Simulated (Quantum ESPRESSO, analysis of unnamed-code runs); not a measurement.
**Vibrations at H_O in Al2O3 (R-3c) from displaced atoms (Quantum ESPRESSO)**

Aim: the highest vibrational modes at H_O in Al2O3 (R-3c), charge +1, from forces under small displacements. Model: a cell of 80 host atoms with 1 O taken out and 1 H put in.

Calculated with Quantum ESPRESSO 7.5; Quantum ESPRESSO plane-wave DFT, PBE, GBRV 1.5 PBE potentials; relaxation and finite-displacement force constants of a defect supercell.

## (1) The starting structure

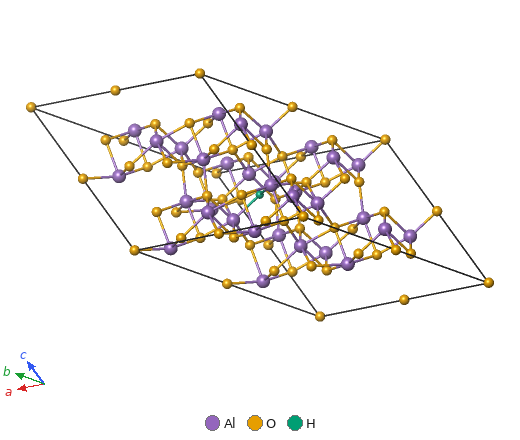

The cell as given, from a free direction (aluminium purple, oxygen orange, hydrogen teal). Bonds to atoms that aren't drawn are left out. Some periodic images of atoms are drawn too.

The cell holds 80 atoms: 32 Al, 47 O and 1 H. Its edges and angles: a = 10.377 Å, b = 10.377 Å, c = 10.377 Å, α = 55.3°, β = 55.3°, γ = 55.3°. It derives from Al2O3. Nearest the centre at fractional (0.625, 0.278, 0.472): H49 at 0.03 Å, Al41 at 1.87 Å, Al2 at 1.89 Å, Al53 at 1.98 Å, Al54 at 2.00 Å, O16 at 2.54 Å, O80 at 2.55 Å, O18 at 2.65 Å. The cell carries charge +1.

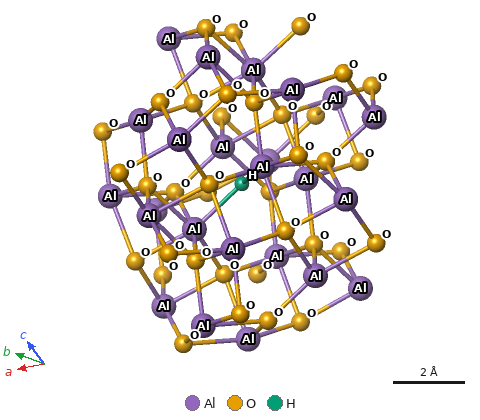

The atoms within 5 Å of the centre.

The host's cell was relaxed beforehand at this level; the supercell's shortest repeat is 9.6 Å, and it is sampled at the zone centre.

## (2) Relaxation

Harmonic modes want a structure without forces; the start is slightly displaced and has no symmetry.

pw.in reads:

```
&CONTROL
  calculation = 'relax'
  prefix = 'pwscf'
  outdir = './tmp'
  pseudo_dir = './pseudo'
  tprnfor = .true.
  disk_io = 'low'
  nstep = 90
  forc_conv_thr = 0.00047
  etot_conv_thr = 0.0001
/
&SYSTEM
  ibrav = 0
  nat = 80
  ntyp = 3
  ecutwfc = 45
  ecutrho = 360
  nbnd = 197
  occupations = 'smearing'
  smearing = 'fd'
  degauss = 0.00073499
  tot_charge = 1
  nosym = .true.
/
&ELECTRONS
  conv_thr = 8d-08
  electron_maxstep = 100
  mixing_beta = 0.5
/
&IONS
  ion_dynamics = 'bfgs'
/
ATOMIC_SPECIES
Al    26.9815 al_pbe_v1.uspp.F.UPF
O     15.9990 o_pbe_v1.2.uspp.F.UPF
H      1.0080 h_pbe_v1.4.uspp.F.UPF
CELL_PARAMETERS angstrom
   4.8160606224    2.7805539493    8.7613177564
  -4.8160606224    2.7805539493    8.7613177564
   0.0000000000   -5.5611078986    8.7613177564
ATOMIC_POSITIONS crystal
Al     0.3240134406    0.3240096092    0.3232057173
Al     0.4237390023    0.4265128207    0.4263522969
[... 4 atom lines left out ...]
O      0.0229158437    0.3757502682    0.2231807065
[... 3 atom lines left out ...]
Al     0.3205285259    0.3252942543    0.8242000360
[... 1 atom line left out ...]
Al     0.0743108255    0.0744121169    0.5719760027
Al     0.1760623957    0.1764103002    0.6759383925
[... 1 atom line left out ...]
O      0.4703443510    0.1282501383    0.7766098532
[... 1 atom line left out ...]
O      0.3735284690    0.2241766653    0.5282821993
[... 1 atom line left out ...]
O      0.2800339647    0.4717816028    0.6220276506
[... 4 atom lines left out ...]
O      0.2218215227    0.5294382685    0.3758923080
O      0.4724819772    0.6234218579    0.2784651368
[... 5 atom lines left out ...]
Al     0.4280671710    0.9247902406    0.9264432700
[... 5 atom lines left out ...]
O      0.3748350792    0.7201287025    0.5299006542
[... 2 atom lines left out ...]
Al     0.8234393623    0.3231612102    0.3248944696
Al     0.9221793799    0.4284015180    0.4283421991
[... 1 atom line left out ...]
Al     0.6769634658    0.1746065441    0.1780655677
O      0.7214479523    0.0272142612    0.3784764182
O      0.9739425852    0.1225393581    0.2780490926
O      0.5275883164    0.3749991512    0.2242933912
O      0.8736558081    0.2222596044    0.0277264075
H      0.6235936159    0.2786306533    0.4749279230
O      0.7787231902    0.4730289413    0.1232706812
[... 2 atom lines left out ...]
Al     0.5719710490    0.0762647284    0.5762941976
Al     0.6743000971    0.1763907058    0.6781886131
O      0.7226781299    0.0244692366    0.8774956292
[... 1 atom line left out ...]
O      0.5276854710    0.3746714055    0.7213551127
O      0.8751417940    0.2206382496    0.5289752959
[... 3 atom lines left out ...]
Al     0.9255070530    0.9264472434    0.4263856378
Al     0.5765617288    0.5728974010    0.0728940197
Al     0.6745223436    0.6762776311    0.1791275775
O      0.7236006912    0.5267647823    0.3755622702
[... 5 atom lines left out ...]
Al     0.8236969522    0.8237355898    0.8214512705
[... 1 atom line left out ...]
Al     0.5730601423    0.5738257154    0.5733389889
[... 3 atom lines left out ...]
O      0.5258456208    0.8758701355    0.7236187959
[... 2 atom lines left out ...]
O      0.7771076872    0.9712122377    0.6241978049
K_POINTS gamma
```

Run with:

```
$ OMP_NUM_THREADS=1 mpirun -n 4 pw.x -in pw.in > pw.out
```

What it wrote:

```text
[shortened: banners, details of potentials and solvers, and blank lines are left out]
     gamma-point specific algorithms are used
     one sub-group per band group will be used
     scalapack distributed-memory algorithm (size of sub-group:  2*  2 procs)
     bravais-lattice index     =            0
     lattice parameter (alat)  =      19.6101  a.u.
     unit-cell volume          =    4750.5135 (a.u.)^3
     number of atoms/cell      =           80
     number of atomic types    =            3
     number of electrons       =       378.00
     number of Kohn-Sham states=          197
     kinetic-energy cutoff     =      45.0000  Ry
     charge density cutoff     =     360.0000  Ry
     scf convergence threshold =      8.0E-08
     mixing beta               =       0.5000
     number of iterations used =            8  plain     mixing
     energy convergence thresh.=      1.0E-04
     force convergence thresh. =      4.7E-04
     Exchange-correlation=  SLA  PW   PBX  PBC
                           (   1   4   3   4   0   0   0)
     nstep                     =           90
     crystal axes: (cart. coord. in units of alat)
               a(1) = (   0.464099   0.267948   0.844284 )
               a(2) = (  -0.464099   0.267948   0.844284 )
               a(3) = (   0.000000  -0.535896   0.844284 )
     PseudoPot. # 1 for Al read from file:
     al_pbe_v1.uspp.F.UPF
     Pseudo is Ultrasoft + core correction, Zval =  3.0
[...]
PseudoPot. # 2 for O  read from file:
     o_pbe_v1.2.uspp.F.UPF
     Pseudo is Ultrasoft + core correction, Zval =  6.0
[...]
PseudoPot. # 3 for H  read from file:
     h_pbe_v1.4.uspp.F.UPF
     Pseudo is Ultrasoft, Zval =  1.0
     atomic species   valence    mass     pseudopotential
     Al                3.00    26.98150     Al( 1.00)
     O                 6.00    15.99900     O ( 1.00)
     H                 1.00     1.00800     H ( 1.00)
     No symmetry found
     site n.     atom                  positions (alat units)
         1        Al     tau(   1) = (   0.0000018   0.0004318   0.8199929  )
         2        Al     tau(   2) = (  -0.0012873  -0.0006572   1.0778165  )
         3        Al     tau(   3) = (   0.0000869   0.0019372   0.1864647  )
         4        Al     tau(   4) = (  -0.0008969   0.0007081   0.4465527  )
[...]
number of k points=     1  Fermi-Dirac smearing, width (Ry)=  0.0007
                       cart. coord. in units 2pi/alat
        k(    1) = (   0.0000000   0.0000000   0.0000000), wk =   2.0000000
     Dense  grid:   273920 G-vectors     FFT dimensions: ( 120, 120, 120)
     Smooth grid:    96819 G-vectors     FFT dimensions: (  90,  90,  90)
     starting charge     378.9210, renormalised to     378.0000
     Self-consistent Calculation
     iteration #  1     ecut=    45.00 Ry     beta= 0.50
     total energy              =   -1739.41896520 Ry
     estimated scf accuracy    <      17.56228263 Ry
     iteration #  2     ecut=    45.00 Ry     beta= 0.50
     total energy              =   -1744.60358869 Ry
     estimated scf accuracy    <       1.83486448 Ry
     iteration #  3     ecut=    45.00 Ry     beta= 0.50
     total energy              =   -1744.72826191 Ry
     estimated scf accuracy    <       0.17787873 Ry
[...]
c_bands:  1 eigenvalues not converged
[...]
[... 69 further cycles ...]
[...]
estimated scf accuracy    <       0.00000013 Ry
     iteration #  4     ecut=    45.00 Ry     beta= 0.50
     total energy              =   -1744.85543701 Ry
     estimated scf accuracy    <       0.00000001 Ry
     iteration #  5     ecut=    45.00 Ry     beta= 0.50
     total energy              =   -1744.85543701 Ry
     estimated scf accuracy    <          1.2E-09 Ry
     iteration #  6     ecut=    45.00 Ry     beta= 0.50
     End of self-consistent calculation
          k = 0.0000 0.0000 0.0000 ( 12117 PWs)   bands (ev):
   -11.7552 -10.8690 -10.8006 -10.7670 -10.7019 -10.6785 -10.6644 -10.6612
   -10.6446 -10.6385 -10.6308 -10.5400 -10.0720 -10.0191  -9.9796  -9.8364
    -9.8292  -9.7887  -9.6795  -9.6448  -9.6378  -9.5647  -9.4335  -9.3996
    -9.3886  -9.3705  -9.3154  -9.3095  -9.2929  -9.2905  -9.2737  -9.2704
[...]
the Fermi energy is     9.2707 ev
!    total energy              =   -1744.85543701 Ry
     estimated scf accuracy    <          6.1E-11 Ry
     smearing contrib. (-TS)   =       0.00000000 Ry
     internal energy E=F+TS    =   -1744.85543701 Ry
     The total energy is F=E-TS. E is the sum of the following terms:
     one-electron contribution =    -338.18568675 Ry
     hartree contribution      =     441.74324938 Ry
     xc contribution           =    -491.18178553 Ry
     ewald contribution        =   -1357.23121411 Ry
     convergence has been achieved in   6 iterations
     Forces acting on atoms (cartesian axes, Ry/au):
     atom    1 type  1   force =    -0.00010216   -0.00001368   -0.00020413
     atom    2 type  1   force =     0.00002559    0.00020656    0.00016650
     atom    3 type  1   force =    -0.00030476   -0.00023534    0.00013609
     atom    4 type  1   force =    -0.00005042   -0.00000339    0.00009179
[...]
Total force =     0.002605     Total SCF correction =     0.000018
     Energy error            =      1.8E-05 Ry
     Gradient error          =      5.0E-04 Ry/Bohr
     number of scf cycles    =  13
     number of bfgs steps    =  12
     energy             old  =   -1744.8554186796 Ry
     energy             new  =   -1744.8554370110 Ry
     CASE: energy            _new < energy            _old
     new trust radius        =       0.0028891632 bohr
     new conv_thr            =       0.0000000008 Ry
ATOMIC_POSITIONS (crystal)
Al               0.3223881831        0.3232025197        0.3222741174
Al               0.4147139390        0.4334155674        0.4220858555
Al               0.0731643878        0.0748386492        0.0732488326
Al               0.1792461620        0.1754091913        0.1740227358
[...]
Self-consistent Calculation
     iteration #  1     ecut=    45.00 Ry     beta= 0.50
     total energy              =   -1744.85544549 Ry
     estimated scf accuracy    <       0.00000441 Ry
     iteration #  2     ecut=    45.00 Ry     beta= 0.50
     total energy              =   -1744.85544580 Ry
     estimated scf accuracy    <       0.00000045 Ry
     iteration #  3     ecut=    45.00 Ry     beta= 0.50
     total energy              =   -1744.85544587 Ry
     estimated scf accuracy    <       0.00000005 Ry
     iteration #  4     ecut=    45.00 Ry     beta= 0.50
     total energy              =   -1744.85544588 Ry
     estimated scf accuracy    <          6.9E-09 Ry
     iteration #  5     ecut=    45.00 Ry     beta= 0.50
     End of self-consistent calculation
          k = 0.0000 0.0000 0.0000 ( 12117 PWs)   bands (ev):
   -11.7552 -10.8687 -10.8005 -10.7670 -10.7018 -10.6786 -10.6647 -10.6612
   -10.6448 -10.6386 -10.6309 -10.5397 -10.0718 -10.0191  -9.9795  -9.8364
    -9.8294  -9.7888  -9.6792  -9.6448  -9.6379  -9.5647  -9.4331  -9.3996
    -9.3881  -9.3708  -9.3155  -9.3095  -9.2928  -9.2904  -9.2737  -9.2704
[...]
the Fermi energy is     9.2708 ev
!    total energy              =   -1744.85544588 Ry
     estimated scf accuracy    <          5.0E-10 Ry
     smearing contrib. (-TS)   =       0.00000000 Ry
     internal energy E=F+TS    =   -1744.85544588 Ry
     The total energy is F=E-TS. E is the sum of the following terms:
     one-electron contribution =    -338.18857656 Ry
     hartree contribution      =     441.74483439 Ry
     xc contribution           =    -491.18174863 Ry
     ewald contribution        =   -1357.22995507 Ry
     convergence has been achieved in   5 iterations
     Forces acting on atoms (cartesian axes, Ry/au):
     atom    1 type  1   force =    -0.00002011    0.00005484   -0.00009145
     atom    2 type  1   force =    -0.00003843    0.00012140    0.00008842
     atom    3 type  1   force =    -0.00017243   -0.00009340    0.00000835
     atom    4 type  1   force =    -0.00013290   -0.00004337    0.00010617
[...]
Total force =     0.001783     Total SCF correction =     0.000027
     Energy error            =      8.9E-06 Ry
     Gradient error          =      3.6E-04 Ry/Bohr
     bfgs converged in  14 scf cycles and  13 bfgs steps
     (criteria: energy <  1.0E-04 Ry, force <  4.7E-04 Ry/Bohr)
     End of BFGS Geometry Optimization
     Final energy             =   -1744.8554458785 Ry
Begin final coordinates
ATOMIC_POSITIONS (crystal)
Al               0.3223881831        0.3232025197        0.3222741174
Al               0.4147139390        0.4334155674        0.4220858555
Al               0.0731643878        0.0748386492        0.0732488326
Al               0.1792461620        0.1754091913        0.1740227358
[...]
End final coordinates
   JOB DONE.
```

Run time: 6.2 min. Hardware: 4 MPI ranks of Arm Neoverse V1, shared host; peak memory 1.6 GiB; 25 min of CPU time.

The steps of the relaxation:

| step | energy less that of the first step (eV) |
| --- | --- |
| 0 | 0.0000 |
| 1 | -0.8175 |
| 2 | -0.9808 |
| 3 | -1.0404 |
| 4 | -1.0671 |
| 5 | -1.0814 |
| 6 | -1.0909 |
| 7 | -1.0961 |
| 8 | -1.0994 |
| 9 | -1.1015 |
| 10 | -1.1026 |
| 11 | -1.1031 |
| 12 | -1.1033 |
| 13 | -1.1034 |

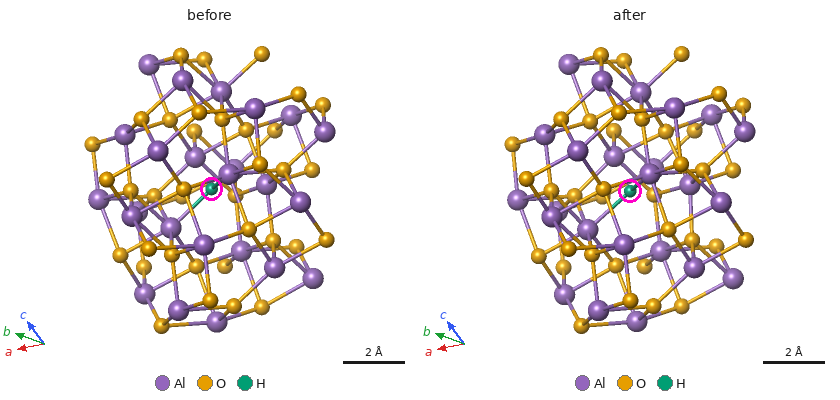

Before and after: the atoms that start within 5 Å of the centre. H49, which moves most, is ringed if it is among them.

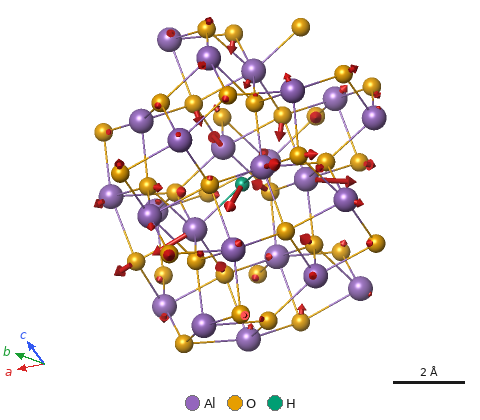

Displacements in the relaxation near the centre, exaggerated; the longest in the cell stands for 0.13 Å.

The atoms that moved most (Å):

```csv
atom,dx,dy,dz,length
H49,-0.053,0.118,-0.021,0.131
Al53,0.049,-0.066,-0.095,0.125
Al41,0.027,0.089,0.069,0.116
Al54,0.057,-0.051,0.062,0.098
Al2,-0.077,0.018,-0.056,0.097
O80,-0.060,0.023,0.029,0.070
O7,0.044,0.029,0.044,0.069
Al43,0.031,-0.034,0.042,0.062
```

From the first step to the last the energy fell by 1.103 eV, and the largest move was 0.13 Å (H49).

## (3) Displaced atoms

Forces at +u and −u give one row of force constants by a central difference; the threshold is tighter, since small differences of forces are read.

5 atoms, the light atom and those nearest to it (Al2, Al41, H49, Al53 and Al54) are moved by ±0.015 Å along x, y and z, one at a time: 30 runs. The first:

pw.in reads:

```
&CONTROL
  calculation = 'scf'
  prefix = 'pwscf'
  outdir = './tmp'
  pseudo_dir = './pseudo'
  tprnfor = .true.
  disk_io = 'low'
/
&SYSTEM
  ibrav = 0
  nat = 80
  ntyp = 3
  ecutwfc = 45
  ecutrho = 360
  nbnd = 197
  occupations = 'smearing'
  smearing = 'fd'
  degauss = 0.00073499
  tot_charge = 1
  nosym = .true.
/
&ELECTRONS
  conv_thr = 2d-09
  electron_maxstep = 100
  mixing_beta = 0.5
  startingpot = 'file'
  startingwfc = 'file'
/
ATOMIC_SPECIES
Al    26.9815 al_pbe_v1.uspp.F.UPF
O     15.9990 o_pbe_v1.2.uspp.F.UPF
H      1.0080 h_pbe_v1.4.uspp.F.UPF
CELL_PARAMETERS angstrom
   4.8160606224    2.7805539493    8.7613177564
  -4.8160606224    2.7805539493    8.7613177564
   0.0000000000   -5.5611078986    8.7613177564
ATOMIC_POSITIONS crystal
Al     0.3223881831    0.3232025197    0.3222741174
Al     0.4162712283    0.4318582780    0.4220858555
[... 38 atom lines left out ...]
Al     0.8342015099    0.3283301369    0.3168852423
[... 7 atom lines left out ...]
H      0.6243418423    0.2904097616    0.4600596128
[... 3 atom lines left out ...]
Al     0.5694426464    0.0636539618    0.5806287154
Al     0.6795203320    0.1697669143    0.6866460177
[... 25 atom lines left out ...]
O      0.7734289075    0.9799110438    0.6225114236
K_POINTS gamma
```

What it wrote:

```text
[shortened: banners, details of potentials and solvers, and blank lines are left out]
[banner, memory and clock lines left out]
     gamma-point specific algorithms are used
     one sub-group per band group will be used
     bravais-lattice index     =            0
     lattice parameter (alat)  =      19.6101  a.u.
     unit-cell volume          =    4750.5135 (a.u.)^3
     number of atoms/cell      =           80
     number of atomic types    =            3
     number of electrons       =       378.00
     number of Kohn-Sham states=          197
     kinetic-energy cutoff     =      45.0000  Ry
     charge density cutoff     =     360.0000  Ry
     scf convergence threshold =      2.0E-09
     mixing beta               =       0.5000
     number of iterations used =            8  plain     mixing
     Exchange-correlation=  SLA  PW   PBX  PBC
                           (   1   4   3   4   0   0   0)
     crystal axes: (cart. coord. in units of alat)
[...]
The initial density is read from file :
     ./tmp/pwscf.save/charge-density
     Self-consistent Calculation
     iteration #  1     ecut=    45.00 Ry     beta= 0.50
     total energy              =   -1744.85517560 Ry
     estimated scf accuracy    <       0.00050670 Ry
     iteration #  2     ecut=    45.00 Ry     beta= 0.50
[...]
total energy              =   -1744.85531387 Ry
     estimated scf accuracy    <          4.7E-09 Ry
     iteration #  7     ecut=    45.00 Ry     beta= 0.50
[...]
k = 0.0000 0.0000 0.0000 ( 12117 PWs)   bands (ev):
   -11.7541 -10.8695 -10.8004 -10.7630 -10.7013 -10.6780 -10.6641 -10.6560
[...]
the Fermi energy is     9.2729 ev
!    total energy              =   -1744.85531387 Ry
     estimated scf accuracy    <          2.9E-10 Ry
[...]
convergence has been achieved in   7 iterations
     Forces acting on atoms (cartesian axes, Ry/au):
     atom    1 type  1   force =    -0.00164227    0.00012389   -0.00017327
[...]
Total force =     0.011715     Total SCF correction =     0.000033
```

It took 29 s on 4 MPI ranks; peak memory 1.2 GiB.

Force on H49 when it is itself moved (eV/Å):

```
move       Fx       Fy       Fz
  −x   0.0612   0.0086   0.0141
  +x  -0.0621   0.0076  -0.0117
  −y  -0.0010   0.0689   0.0078
  +y  -0.0019  -0.0529  -0.0070
  −z   0.0119   0.0155   0.0593
  +z  -0.0139   0.0008  -0.0576
```

The 30 runs took 15 min together.

## (4) The modes

The force constants among the moved atoms are symmetrised, corrected on the diagonal by the sum over all atoms, weighted by the masses and diagonalised.

Frequencies (cm⁻¹): 335, 345, 374, 401, 413, 452, 456, 464, 467, 482, 496, 516, 905, 1050, 1166.

The highest, neighbours within 1.3 cm⁻¹ together:

```
mode (cm⁻¹)  modes   mostly on  share
       1166      1         H49   0.99
       1050      1         H49   0.99
        905      1         H49   0.99
        516      1  4 Al atoms   1.00
        496      1  4 Al atoms   1.00
        482      1  4 Al atoms   1.00
        467      1  4 Al atoms   0.99
        464      1  4 Al atoms   0.99
```

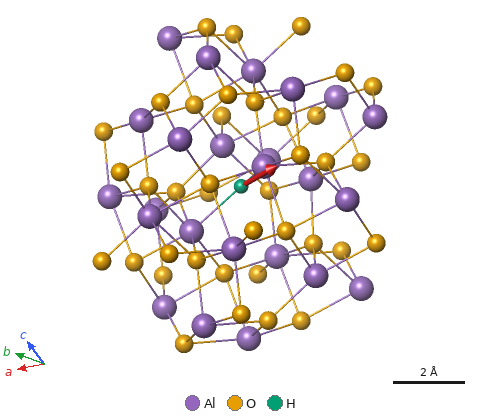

Displacements in the mode at 1166 cm⁻¹; arrows are exaggerated.

With one mass changed (modes that lie mostly on that atom and can be followed):

| atom | new mass (u) | mode (cm⁻¹) | with the new mass (cm⁻¹) | old over new |
| --- | --- | --- | --- | --- |
| H49 | 2.014 | 1166 | 829 | 1.407 |
| H49 | 2.014 | 1050 | 749 | 1.403 |
| H49 | 2.014 | 906 | 647 | 1.400 |

## (5) Results

| Quantity | Value |
| --- | --- |
| atoms displaced | 5 |
| highest modes | 1166, 1050, 905, 516 cm⁻¹ |
| highest mode lies on | H49, share 0.99 |

What this shows: The highest mode lies at 1166 cm⁻¹, with a share of 0.99 on H49. In the relaxed cell the nearest neighbours of H49 are Al2 at 1.93 Å, Al41 at 1.93 Å and Al54 at 2.19 Å. A mass of 2.01 u on H49 moves the 1166 cm⁻¹ mode to 829 cm⁻¹, a ratio of 1.407 against 1.414 for the atom alone on a fixed wall. The host's spectrum isn't part of this session; modes inside it are discrete here only because the other atoms are held. The runs told in this session's steps took 21 min of wall time together, on 4 MPI ranks. Limits: harmonic modes at zero temperature, one cell at the zone centre, and PBE's own bond lengths, which move frequencies by a few per cent; hydrogen in a bridge or a short hydrogen bond is strongly anharmonic, and modes on the outer displaced atoms depend on the cut.

[Logs are printed without paths, hosts, clocks, repeated set-up lines and the standing remarks that a program may print on its own settings, such as how far it seeks lower states.]

[Hosts, paths, dates, database ids (printed as entryN), source tags and the programs' standing remarks are cut or masked in the printed files.]
